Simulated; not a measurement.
# Formation energy of Cs_Sr in SrO

Cs on a Sr site (Cs_Sr) in SrO (Fm3̄m), in a supercell of 54 atoms. The total energies were computed with r²SCAN. Formation energies are given with chemical potentials of the pure elements. For Sr that is the Sr-rich limit. Other conditions shift all charge states alike, by an amount that depends on the compounds of Cs too. Each straight piece belongs to one charge state, whose charge is the slope; dots mark the transition levels.

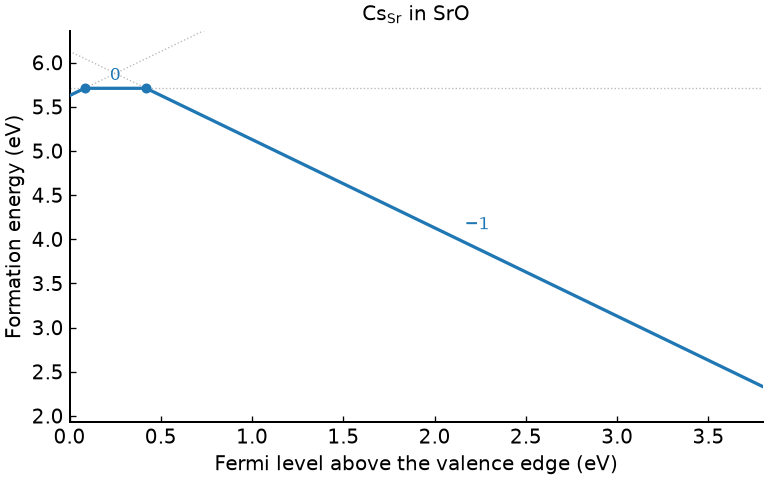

From the valence edge to the conduction edge the lowest charge state goes +1 → 0 → −1. The transition levels are ε(+1/0) = 0.08 eV and ε(0/−1) = 0.42 eV above the valence edge. ε(+1/0) lies so close to a band edge that a cell of 54 atoms can't tell it from a shallow level.

Charge states from +1 to −1 were run. The corrections for finite cell size reach 0.18 eV. The gap is 3.80 eV in r²SCAN, as a rule still less than the measured one. The chemical potential of Cs is that of the pure element; where a compound with the host's elements holds it more firmly, the true limit is lower, which raises all these energies alike and leaves the levels alone.

Wall times in the study that this comes from, which may hold more runs than are used here, all on 4 threads of Arm Neoverse V2, shared host:

| run | level | formula | atoms | charge | k-mesh | cutoff | runs | wall time |
| --- | --- | --- | --- | --- | --- | --- | --- | --- |
| relaxation of atoms | r2SCAN | CsSr26O27 | 54 | -1 | 1×1×1 | 500 eV | 1 | 92 s |
| relaxation of atoms | r2SCAN, spin-polarised | CsSr26O27 | 54 | 0 | 1×1×1 | 500 eV | 1 | 6.7 min |
| relaxation of atoms | r2SCAN | CsSr26O27 | 54 | +1 | 1×1×1 | 500 eV | 1 | 2.7 min |
| relaxation of atoms | r2SCAN, spin-polarised | CsSr26O27 | 54 | +1 | 1×1×1 | 500 eV | 1 | 7.6 min |
| SCF | r2SCAN | SrO | 54 | 0 | 1×1×1 | 500 eV | 1 | 16 s |
| SCF and bands | r2SCAN | SrO | 2 | 0 | 9×9×9 | 500 eV | 2 | 1.2 s each |
| SCF, from a saved state | r2SCAN | CsSr26O27 | 54 | -1 | 2×2×2 | 500 eV | 1 | 1.9 min |
| SCF, from a saved state | r2SCAN, spin-polarised | CsSr26O27 | 54 | 0 | 2×2×2 | 500 eV | 3 | 5.4 to 6.8 min each |
| SCF and fields at the nuclei, from a saved state | r2SCAN, spin-polarised | CsSr26O27 | 54 | 0 | 2×2×2 | 500 eV | 1 | 6.3 min |
| SCF, from a saved state | r2SCAN | CsSr26O27 | 54 | +1 | 2×2×2 | 500 eV | 1 | 2.4 min |
| SCF and fields at the nuclei, from a saved state | r2SCAN, spin-polarised | CsSr26O27 | 54 | +1 | 2×2×2 | 500 eV | 1 | 6.6 min |
| SCF | r2SCAN | SrO | 54 | 0 | 2×2×2 | 500 eV | 1 | 31 s |
| place-levels (post-processing) | r2SCAN | CsSr26O27 | 54 | 0 | – | – | 1 | 0.43 s |

Each time is that of one step. Some steps read the files of earlier runs, which need not all be listed here.
